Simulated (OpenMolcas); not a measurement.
# Ag³⁺ among point charges: CASSCF and CASPT2 levels and susceptibility

How does a field of 5 point charges split the states of Ag³⁺, and what χT follows?

Program: OpenMolcas 26.06. Level of theory: state-averaged CASSCF and CASPT2, spin-orbit coupling by RASSI with atomic mean-field integrals. These are calculated values, not measurements, unless marked.

## Step 1: The atom as given

| Item | Value |
| --- | --- |
| Species | Ag³⁺ (silver, Z = 47, 44 electrons) |
| Basis | ANO-RCC-VDZP [6s5p3d1f], 43 functions |
| Scalar Hamiltonian | DKH2, point nucleus |
| Inactive shells | 1s 2s 2p 3s 3p 3d 4s 4p |
| Active space | 8 electrons in 5 orbitals (4d) |
| Some configurations of this space | 4d8 |
| Orbitals | optimised for each spin and parity, averaged over all roots |

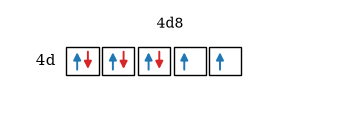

Occupation of the outer shells (arrows by Hund's rule).

The ion sits among 5 point charges of -1.5 e arranged as a square pyramid (C4v), 1.61 Å from the ion, with the axial distance 1.674 Å.

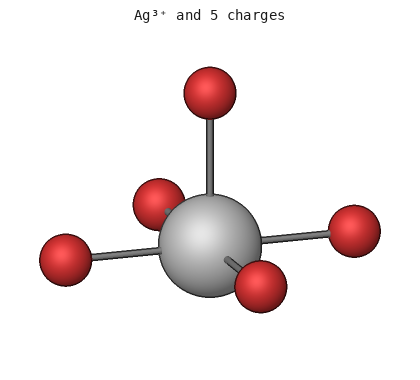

The ion and the point charges (red).

Each step is its own input file, run in one work folder so that later steps find the files of earlier ones. Labels, J, g values, rates, χT and fits are worked out afterwards by a script from the matrices that RASSI stores.

## Step 2: One- and two-electron integrals

The input, a.inp:

```
&GATEWAY
Coord
1

Ag 0.0 0.0 0.0
Basis=ANO-RCC-VDZP
Group=NoSym
NoMove
AngMom=0.0 0.0 0.0
AMFI
XField
5 Angstrom 0
1.610000 0.000000 0.000000 -1.500000
0.000000 1.610000 0.000000 -1.500000
-1.610000 0.000000 0.000000 -1.500000
0.000000 -1.610000 0.000000 -1.500000
0.000000 0.000000 1.674400 -1.500000
&SEWARD
```

Standard output:

```text
Basis set label: AG.ANO-RCC...6S5P3D1F.

      Electronic valence basis set:
      ------------------
      Associated Effective Charge  47.000000 au
      Associated Actual Charge     47.000000 au
      Nuclear Model: Point charge

      Shell  nPrim  nBasis  Cartesian Spherical Contaminant
         s      21       6        X
         p      18       5        X
         d      13       3                 X
         f       6       1                 X
                  Relativistic Douglas-Kroll-Hess integrals:
                    - DKH order of Hamiltonian: 2
                    - DKH order of Properties : 0
                  Atomic mean-field integrals
```

## Step 3: Reference wave functions, triplets, 10 roots

The input, a.inp:

```
&RASSCF
FileOrb=start.orb
Symmetry=1
Spin=3
nActEl=8 0 0
Inactive=18
Ras2=5
CIRoot=10 10 1
SDav=10
CIMx=300
Iter=120 100
PrWF=0.3
OrbListing=Nothing
MaxOrb=0
>>> COPY $Project.JobIph JOB001
```

start.orb holds the contracted functions of the basis, ordered by shell, or the orbitals of the step before.

Standard output:

```text
Wave function specifications:
      -----------------------------

      Number of closed shell electrons          36
      Number of electrons in active shells       8
      Max number of holes in RAS1 space          0
      Max nr of electrons in RAS3 space          0
      Number of inactive orbitals               18
      Number of active orbitals                  5
      Number of secondary orbitals              20
      Spin quantum number                      1.0
      State symmetry                             1
Orbital specifications:
      -----------------------

      Symmetry species                           1
                                                 a
      Frozen orbitals                            0
      Inactive orbitals                         18
      Active orbitals                            5
      RAS1 orbitals                              0
      RAS2 orbitals                              5
      RAS3 orbitals                              0
      Secondary orbitals                        20
      Deleted orbitals                           0
      Number of basis functions                 43
      Number of CSFs                            10
      Number of root(s) required                10
      Iter CI   SX   CI       RASSCF       Energy    max ROT     max BLB   max BLB  Level Ln srch  Step   QN
          iter iter root      energy       change     param      element    value   shift minimum  type update
 Nr of preliminary CI iterations:   1
      Total energies have been shifted. Add                -5000.00 au
        1   1    9    0  -316.77562512    0.00E+00   1.45E-01*  23  36 1  5.84E-01*  0.02   0.00    SX    NO
        2   1   10    0  -317.03628415   -2.61E-01* -6.56E-02   18  31 1  1.94E-01*  0.23   0.00    SX    NO
        3   1    9    0  -317.07316764   -3.69E-02*  2.19E-02   23  36 1  7.97E-02*  0.11   0.00    SX    NO
        4   1    9    0  -317.08031859   -7.15E-03* -2.07E-02   21  34 1 -3.30E-02*  0.16   0.00    SX    NO
        5   1    9    0  -317.08208877   -1.77E-03*  5.72E-03   16  29 1 -1.85E-02*  0.13   0.76    QN   YES
        6   1    8    0  -317.08261904   -5.30E-04*  7.06E-03   21  24 1 -4.37E-03*  0.14   1.35    QN   YES
        7   1    7    0  -317.08270438   -8.53E-05*  1.89E-03   21  34 1 -1.09E-03*  0.14   1.18    QN   YES
        8   1    7    0  -317.08270841   -4.03E-06*  1.58E-04   21  34 1 -2.67E-04*  0.14   1.09    QN   YES
        9   1    6    0  -317.08270851   -9.53E-08*  4.92E-05   21  25 1 -3.53E-05   0.14   1.10    QN   YES
       10   1    5    0  -317.08270851   -5.32E-09  -1.51E-05   21  25 1 -1.08E-05   0.14   1.04    QN   YES
      Convergence after 10 iterations
       11   1    5    0  -317.08270851   -3.45E-10  -1.51E-05   23  36 1  3.13E-06   0.14   1.04    QN   YES
      Natural orbitals and occupation numbers for root  1
      sym 1:   2.000000   2.000000   1.000000   2.000000   1.000000
      Natural orbitals and occupation numbers for root  2
      sym 1:   1.065472   1.934528   2.000000   1.934528   1.065472
      Natural orbitals and occupation numbers for root  3
      sym 1:   1.046556   1.953444   2.000000   1.953444   1.046556
::    RASSCF root number  1 Total energy:  -5317.14841032
::    RASSCF root number  2 Total energy:  -5317.13694233
::    RASSCF root number  3 Total energy:  -5317.13682903
::    RASSCF root number  4 Total energy:  -5317.13682903
::    RASSCF root number  5 Total energy:  -5317.08989777
::    RASSCF root number  6 Total energy:  -5317.08041213
::    RASSCF root number  7 Total energy:  -5317.08041213
::    RASSCF root number  8 Total energy:  -5317.02472753
::    RASSCF root number  9 Total energy:  -5316.99631241
::    RASSCF root number 10 Total energy:  -5316.99631241
```

## Step 4: CASSCF: singlets, 15 roots

The input, a.inp:

```
&RASSCF
FileOrb=start.orb
Symmetry=1
Spin=1
nActEl=8 0 0
Inactive=18
Ras2=5
CIRoot=15 15 1
SDav=15
CIMx=300
Iter=120 100
PrWF=0.3
OrbListing=Nothing
MaxOrb=0
>>> COPY $Project.JobIph JOB002
```

Standard output:

```text
Wave function specifications:
      -----------------------------

      Number of closed shell electrons          36
      Number of electrons in active shells       8
      Max number of holes in RAS1 space          0
      Max nr of electrons in RAS3 space          0
      Number of inactive orbitals               18
      Number of active orbitals                  5
      Number of secondary orbitals              20
      Spin quantum number                      0.0
      State symmetry                             1
Orbital specifications:
      -----------------------

      Symmetry species                           1
                                                 a
      Frozen orbitals                            0
      Inactive orbitals                         18
      Active orbitals                            5
      RAS1 orbitals                              0
      RAS2 orbitals                              5
      RAS3 orbitals                              0
      Secondary orbitals                        20
      Deleted orbitals                           0
      Number of basis functions                 43
      Number of CSFs                            15
      Number of root(s) required                15
      Iter CI   SX   CI       RASSCF       Energy    max ROT     max BLB   max BLB  Level Ln srch  Step   QN
          iter iter root      energy       change     param      element    value   shift minimum  type update
 Nr of preliminary CI iterations:   1
      Total energies have been shifted. Add                -5000.00 au
        1   1    9    0  -317.01336728    0.00E+00  -2.89E-03   23  36 1 -6.04E-03*  0.10   0.00    SX    NO
        2   1    8    0  -317.01343507   -6.78E-05* -9.03E-04   16  31 1 -4.31E-03*  0.09   0.00    SX    NO
        3   1    8    0  -317.01344575   -1.07E-05* -7.13E-04   18  30 1  1.64E-03*  0.10   0.00    SX    NO
        4   1    7    0  -317.01344880   -3.05E-06*  2.76E-04   16  31 1 -1.09E-03*  0.10   0.00    SX    NO
        5   1    7    0  -317.01344973   -9.38E-07* -1.24E-04   16  31 1  5.67E-04*  0.10   0.64    QN   YES
        6   1    6    0  -317.01345016   -4.26E-07*  4.37E-05   21  24 1 -3.32E-05   0.10   1.01    QN   YES
        7   1    5    0  -317.01345016   -3.86E-09  -3.60E-05   21  24 1 -1.48E-05   0.10   1.82    QN   YES
      Convergence after  7 iterations
        8   1    5    0  -317.01345016   -1.05E-09  -3.60E-05   16  34 1  9.99E-07   0.10   1.82    QN   YES
      Natural orbitals and occupation numbers for root  1
      sym 1:   1.994136   1.973080   1.963011   1.973080   0.096694
      Natural orbitals and occupation numbers for root  2
      sym 1:   1.000000   2.000000   2.000000   2.000000   1.000000
      Natural orbitals and occupation numbers for root  3
      sym 1:   2.000000   1.978085   1.021915   1.978085   1.021915
::    RASSCF root number  1 Total energy:  -5317.13910282
::    RASSCF root number  2 Total energy:  -5317.09149270
::    RASSCF root number  3 Total energy:  -5317.08174487
::    RASSCF root number  4 Total energy:  -5317.06901418
::    RASSCF root number  5 Total energy:  -5317.06901418
::    RASSCF root number  6 Total energy:  -5317.03924857
::    RASSCF root number  7 Total energy:  -5317.02827127
::    RASSCF root number  8 Total energy:  -5317.00694018
::    RASSCF root number  9 Total energy:  -5317.00694018
::    RASSCF root number 10 Total energy:  -5316.96623886
::    RASSCF root number 11 Total energy:  -5316.96398747
::    RASSCF root number 12 Total energy:  -5316.96249426
::    RASSCF root number 13 Total energy:  -5316.96249426
::    RASSCF root number 14 Total energy:  -5316.96156327
::    RASSCF root number 15 Total energy:  -5316.85320543
```

## Step 5: State interaction with spin-orbit coupling

The input, a.inp:

```
&RASSI
NrOfJobIphs=2 10 15
1 2 3 4 5 6 7 8 9 10
1 2 3 4 5 6 7 8 9 10 11 12 13 14 15
IphNames
JOB001
JOB002
EJob
SpinOrbit
DIPRint=1.0
SOCoupling=1000.0
Subsets=2
Property=9
'ANGMOM' 1 'ANGMOM' 2 'ANGMOM' 3 'MLTPL  1' 1 'MLTPL  1' 2 'MLTPL  1' 3
'AMFI' 1 'AMFI' 2 'AMFI' 3
SOProperty=3
'ANGMOM' 1 'ANGMOM' 2 'ANGMOM' 3
```

Standard output:

```text
SPIN-FREE ENERGIES:
  (Shifted by EMIN (a.u.) =      -5317.1484103247)

 SF State       Relative EMIN(au)   Rel lowest level(eV)    D:o, cm**(-1)      L_eff

     1             0.0000000000        0.0000000000              0.0000         2.9
    11             0.0093075028        0.2532700525           2042.7607         3.2
     2             0.0114679927        0.3120599780           2516.9335         2.1
     4             0.0115812909        0.3151429793           2541.7995         2.9
     3             0.0115812909        0.3151429793           2541.7995         2.9
    12             0.0569176292        1.5488075934          12491.9757         4.0
     5             0.0585125584        1.5922078260          12842.0222         3.0
    13             0.0666654522        1.8140593699          14631.3756         2.7
     7             0.0679981905        1.8503250259          14923.8778         2.9
     6             0.0679981905        1.8503250259          14923.8778         2.9
    14             0.0793961484        2.1604792616          17425.4404         2.8
    15             0.0793961490        2.1604792770          17425.4405         2.8
    16             0.1091617557        2.9704426970          23958.2361         3.1
    17             0.1201390521        3.2691501496          26367.4742         2.4
     8             0.1236827986        3.3655804052          27145.2366         2.3
    18             0.1414701487        3.8495988593          31049.1087         3.5
    19             0.1414701495        3.8495988805          31049.1089         3.5
    10             0.1520979134        4.1387950685          33381.6335         1.3
     9             0.1520979134        4.1387950685          33381.6335         1.3
    20             0.1821714654        4.9571381077          39982.0152         3.5
    21             0.1844228580        5.0184016227          40476.1388         3.7
    22             0.1859160645        5.0590338400          40803.8597         3.8
    23             0.1859160655        5.0590338687          40803.8599         3.8
    24             0.1868470584        5.0843674740          41008.1893         3.8
    25             0.2952048984        8.0329345112          64789.9862         0.5
     Dipole printing threshold changed to   1.00000000E+00

++ Dipole transition strengths (spin-free states):
   -----------------------------------------------
     for osc. strength at least  1.00000000E+00

  ( Max oscillator strength is only    4.6150046743342909E-004 )
--
Eigenvalues of complex Hamiltonian:
   -----------------------------------
  (Shifted by EMIN (a.u.) =      -5317.1484103247)

 SO State       Relative EMIN(au)   Rel lowest level(eV)    D:o, cm**(-1)     J-value

     1            -0.0065604958        0.0000000000              0.0000         3.2
     2            -0.0061833548        0.0102625294             82.7729         2.9
     3            -0.0061833548        0.0102625295             82.7729         2.9
     4            -0.0044342765        0.0578573748            466.6512         1.7
     5            -0.0006110131        0.1618936711           1305.7605         2.7
     6             0.0019123504        0.2305578895           1859.5748         1.8
     7             0.0072207277        0.3750061936           3024.6289         2.5
     8             0.0072207277        0.3750061938           3024.6289         2.5
     9             0.0151180492        0.5899032601           4757.8907         2.2
    10             0.0175782991        0.6568500701           5297.8531         1.5
    11             0.0175782991        0.6568500702           5297.8531         1.5
    12             0.0223587747        0.7869334396           6347.0462         1.4
    13             0.0250750908        0.8608481663           6943.2087         1.9
    14             0.0493001636        1.5200459783          12259.9976         3.1
    15             0.0538110777        1.6427942034          13250.0288         3.1
    16             0.0538110777        1.6427942031          13250.0288         3.1
    17             0.0563020365        1.7105766461          13796.7311         1.8
    18             0.0645130541        1.9340098170          15598.8412         2.2
    19             0.0657417296        1.9674437807          15868.5043         2.5
    20             0.0664764838        1.9874374621          16029.7642         1.8
    21             0.0664764840        1.9874374662          16029.7642         1.8
    22             0.0694280945        2.0677548788          16677.5678         2.4
    23             0.0697815845        2.0773738343          16755.1499         2.3
    24             0.0825984747        2.4261391834          19568.1322         1.5
    25             0.0855770161        2.5071894240          20221.8465         2.4
    26             0.0855770165        2.5071894335          20221.8465         2.4
    27             0.1123071251        3.2345527429          26088.4273         1.8
    28             0.1175751097        3.3779019070          27244.6162         1.6
    29             0.1231821772        3.5304779863          28475.2253         2.5
    30             0.1231821772        3.5304779880          28475.2253         2.5
    31             0.1233121577        3.5340149375          28503.7528         2.5
    32             0.1440458460        4.0982073373          33054.2713         2.5
    33             0.1440458468        4.0982073575          33054.2715         2.5
    34             0.1472891927        4.1864632966          33766.1037         1.4
    35             0.1510737363        4.2894459738          34596.7150         1.6
    36             0.1533289778        4.3508142215          35091.6833         1.4
    37             0.1533289778        4.3508142207          35091.6833         1.4
    38             0.1552617074        4.4034064727          35515.8684         1.1
    39             0.1565163571        4.4375472319          35791.2322         1.3
    40             0.1846441220        5.2029427054          41964.5630         2.8
    41             0.1864467809        5.2519955548          42360.2009         3.0
Weights of the five most important spin-orbit-free states for each spin-orbit state.

 SO State  Total energy (au)           Spin-free states, spin, and weights
 -------------------------------------------------------------------------------------------------------
    1        -0.006560       1 1.0  0.7994    3 1.0  0.0937    4 1.0  0.0937    7 1.0  0.0046    6 1.0  0.0046
    2        -0.006183       1 1.0  0.7650    4 1.0  0.1289    3 1.0  0.0679    5 1.0  0.0173    2 1.0  0.0158
    3        -0.006183       1 1.0  0.7650    3 1.0  0.1289    4 1.0  0.0679    5 1.0  0.0173    2 1.0  0.0158
    4        -0.004434      11 0.0  0.5289    2 1.0  0.2022    4 1.0  0.1274    3 1.0  0.1274    7 1.0  0.0059
    5        -0.000611       2 1.0  0.4041    3 1.0  0.2846    4 1.0  0.2846   11 0.0  0.0171   16 0.0  0.0077
    6         0.001912       3 1.0  0.4785    4 1.0  0.4785   12 0.0  0.0206    6 1.0  0.0112    7 1.0  0.0112
    7         0.007221       2 1.0  0.6482    4 1.0  0.1379    1 1.0  0.1125    3 1.0  0.0702   15 0.0  0.0116
    8         0.007221       2 1.0  0.6482    3 1.0  0.1379    1 1.0  0.1125    4 1.0  0.0702   14 0.0  0.0116
    9         0.015118       4 1.0  0.4641    3 1.0  0.4641   13 0.0  0.0395    6 1.0  0.0133    7 1.0  0.0133
   10         0.017578       4 1.0  0.3304    2 1.0  0.3149    3 1.0  0.2556    1 1.0  0.0897    6 1.0  0.0044
   11         0.017578       3 1.0  0.3304    2 1.0  0.3149    4 1.0  0.2556    1 1.0  0.0897    7 1.0  0.0044
   12         0.022359       3 1.0  0.3922    4 1.0  0.3922    1 1.0  0.1927    7 1.0  0.0079    6 1.0  0.0079
```

These steps: 8.9 s of run time, 1 thread, shared host.

Spin-free states:

| state | degeneracy | E (cm-1) | free-ion L (%) |
| --- | --- | --- | --- |
| triplet | 1 | 0 | F (100) |
| singlet | 1 | 2043 | G (55) |
| triplet | 1 | 2517 | P (55) |
| triplet | 2 | 2542 | F (94) |
| singlet | 1 | 12492 | G (100) |
| triplet | 1 | 12842 | F (100) |
| singlet | 1 | 14631 | D (72) |
| triplet | 2 | 14924 | F (96) |
| singlet | 2 | 17425 | D (66) |
| singlet | 1 | 23958 | D (50) |
| singlet | 1 | 26367 | D (82) |
| triplet | 1 | 27145 | F (55) |
| singlet | 2 | 31049 | G (74) |
| triplet | 2 | 33382 | P (90) |
| singlet | 1 | 39982 | G (72) |
| singlet | 1 | 40476 | G (82) |
| singlet | 2 | 40804 | G (92) |
| singlet | 1 | 41008 | G (95) |
| singlet | 1 | 64790 | S (91) |

With spin-orbit coupling:

| E (cm-1) | Degeneracy | 2S+1 | g |
| --- | --- | --- | --- |
| 0.0 | 1 | 3 |  |
| 82.8 | 2 | 3 | 0.00 0.00 4.56 |
| 466.7 | 1 | 1 |  |
| 1306 | 1 | 3 |  |
| 1860 | 1 | 3 |  |
| 3025 | 2 | 3 | 0.00 0.00 1.68 |
| 4758 | 1 | 3 |  |
| 5298 | 2 | 3 | 0.00 0.00 1.43 |
| 6347 | 1 | 3 |  |
| 6943 | 1 | 3 |  |
| 12260 | 1 | 3 |  |
| 13250 | 2 | 3 | 0.00 0.00 2.14 |
| 13797 | 1 | 1 |  |
| 15599 | 1 | 1 |  |
| 15869 | 1 | 3 |  |
| 16030 | 2 | 3 | 0.00 0.00 1.21 |
| 16678 | 1 | 3 |  |
| 16755 | 1 | 3 |  |
| 19568 | 1 | 3 |  |
| 20222 | 2 | 1 | 0.00 0.00 0.19 |
| 26088 | 1 | 1 |  |
| 27245 | 1 | 1 |  |
| 28475 | 2 | 3 | 0.00 0.00 2.73 |
| 28504 | 1 | 3 |  |

Principal g values are given for doublets only; a zero marks a field direction without first-order Zeeman splitting.

Powder χT (cm³ K/mol): 0.08 at 2 K, 0.21 at 5 K, 0.42 at 10 K, 0.84 at 20 K, 1.73 at 50 K, 2.12 at 100 K, 2.20 at 150 K, 2.23 at 200 K, 2.24 at 250 K, 2.24 at 300 K.

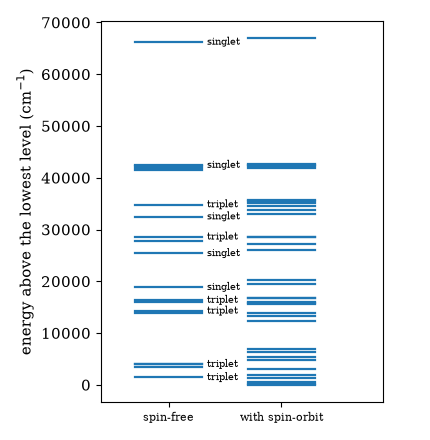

The states in the field without (left) and with (right) spin-orbit coupling.

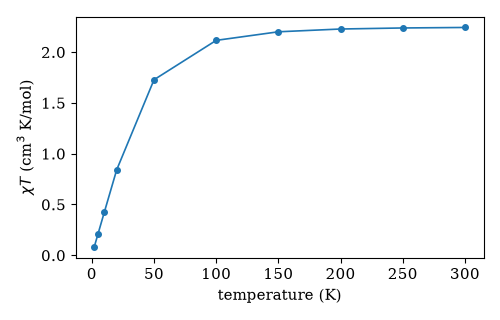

χT against temperature.

(Part 1 of 2 ends here.)

Run times: of two timed runs behind this, the shorter took 4.2 s of wall time and the longer 8.9 s, on one thread (processor not recorded).
